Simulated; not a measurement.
**Atomic calculation for Fe⁺**

- system: the Fe⁺ ion in the configuration [Ar] 3d6 4s1 (3d3/2: 4, 3d5/2: 2).
- method: Dirac Kohn-Sham, BLYP, spin-unpolarised, spherical densities, finite nucleus (the in-house radial solver)

### The input
```
Z 26
configuration [Ar] 3d6 4s1
relativity Dirac
functional b88,lyp
spin unpolarised
j_filling energy
nucleus finite rms 3.7377 fm
c 137.035999084
```

Energies in input and log are in hartree, lengths in bohr (the nuclear radius in fm).

### Output
```
1s1/2   1   2.0000        -257.54717945
2s1/2   1   2.0000         -30.42553181
2p1/2   1   2.0000         -26.28539392
2p3/2   1   4.0000         -25.82618993
3s1/2   1   2.0000          -3.75773940
3p1/2   1   2.0000          -2.55110680
3p3/2   1   4.0000          -2.49426540
3d3/2   1   4.0000          -0.58693245
3d5/2   1   2.0000          -0.58125567
4s1/2   1   1.0000          -0.45590635
Etot -1272.4838048708002
Ekin 1290.2592353632642
Encl -3037.4658282494124
Eh 530.4443524075991
Exc -55.72156439225107
err 5.819941328372305e-10
it 18
```

### Orbitals

```csv
orbital,occupation,energy (eV),⟨r⟩ (bohr),outer maximum (bohr)
1s,2,−7008.2,0.05845,0.0383
2s,2,−827.921,0.2668,0.222
2p1/2,2,−715.262,0.2334,0.178
2p3/2,4,−702.766,0.2365,0.181
3s,2,−102.253,0.8110,0.700
3p1/2,2,−69.419,0.8518,0.708
3p3/2,4,−67.872,0.8613,0.715
3d3/2,4,−15.971,1.112,0.708
3d5/2,2,−15.817,1.118,0.711
4s,1,−12.406,2.708,2.28
```

### Slater integrals of the outer shells (hartree)

| integral | value |
| --- | --- |
| F0(4s1/2,4s1/2) | 0.3333 |
| F0(4s1/2,3d5/2) | 0.4184 |
| G2(4s1/2,3d5/2) | 0.0564 |
| F0(4s1/2,3d3/2) | 0.4187 |
| G2(4s1/2,3d3/2) | 0.0558 |
| F0(4s1/2,3p3/2) | 0.4300 |
| G1(4s1/2,3p3/2) | 0.0255 |
| F0(3d5/2,3d5/2) | 0.8395 |
| F2(3d5/2,3d5/2) | 0.3790 |
| F4(3d5/2,3d5/2) | 0.2341 |
| F0(3d5/2,3d3/2) | 0.8417 |
| F2(3d5/2,3d3/2) | 0.3801 |
| F4(3d5/2,3d3/2) | 0.2347 |
| G0(3d5/2,3d3/2) | 0.8410 |
| G2(3d5/2,3d3/2) | 0.3798 |
| G4(3d5/2,3d3/2) | 0.2345 |
| F0(3d5/2,3p3/2) | 0.9308 |
| F2(3d5/2,3p3/2) | 0.4320 |
| G1(3d5/2,3p3/2) | 0.5355 |
| G3(3d5/2,3p3/2) | 0.3223 |

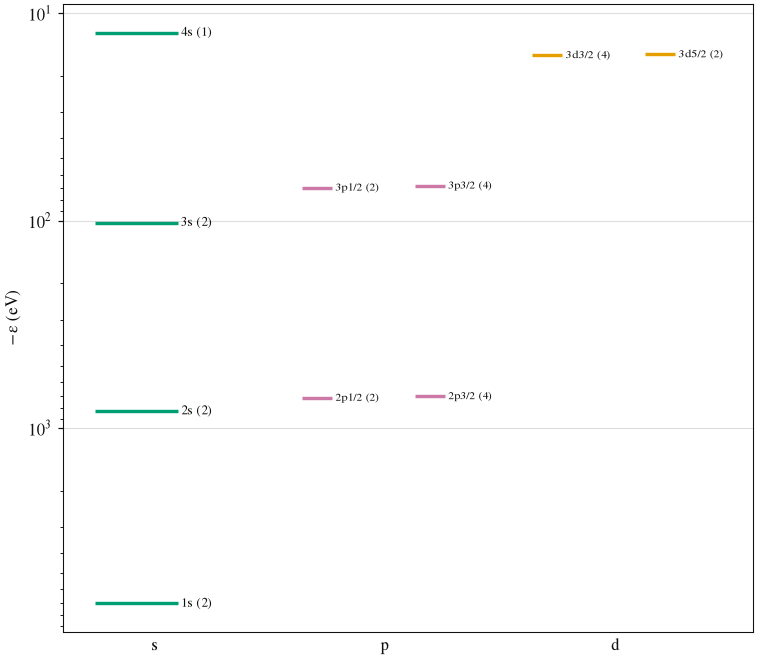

*All occupied levels, on a logarithmic scale of binding energy, are drawn by angular momentum (occupations in brackets, the lower j at the left of each column).*

The highest occupied level is 4s at −12.4 eV. The highest 6 occupied levels, from the top down, are 4s (−12.4 eV), 3d5/2 (−15.8 eV), 3d3/2 (−16.0 eV), 3p3/2 (−67.9 eV), 3p1/2 (−69.4 eV), 3s (−102.3 eV). Spin-orbit splittings: 3d 0.154 eV, 3p 1.55 eV, 2p 12.5 eV.

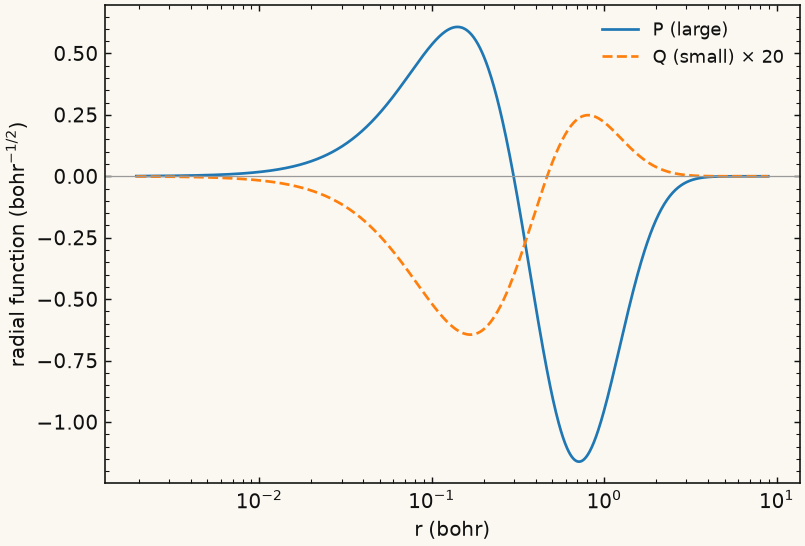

*The large and small radial components of the 3p3/2 spinor.*

The spinor has κ = −2: the large component has l = 1 and 1 radial node (r = 0.299 bohr), the small one has l = 2. The small component carries 0.030 % of the norm; ⟨r⟩ = 0.861 bohr and the eigenvalue is −67.9 eV.

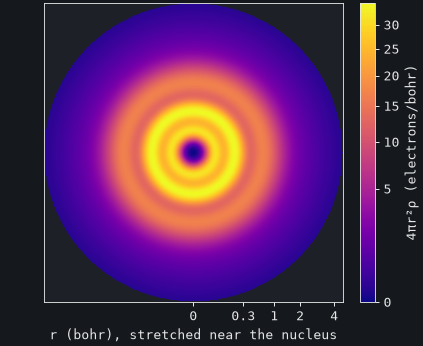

*The radial density 4πr²ρ as a disc about the nucleus, with the radius drawn as r to the power 0.4.*

There are 3 maxima, at r = 0.0408, 0.186 and 0.692 bohr, parted by minima at 0.0893 and 0.442 bohr, inside which lie 2.1 and 10.7 electrons. The configuration has 4 principal shells, so not every shell has a maximum of its own.

### Key numbers

- outcome: converged
- total energy: −1272.4838 hartree
- kinetic energy: 1290.2592 hartree
- electron–nucleus energy: −3037.4658 hartree
- Hartree energy: 530.444352 hartree
- exchange–correlation energy: −55.721564 hartree
- radius at density 0.001 e/bohr³: 3.88 bohr
- SCF iterations: 18
- hardware: 1 CPU thread, shared host

Time and hardware: the run behind this needed 0.14 s (wall time) on one thread (processor not recorded).
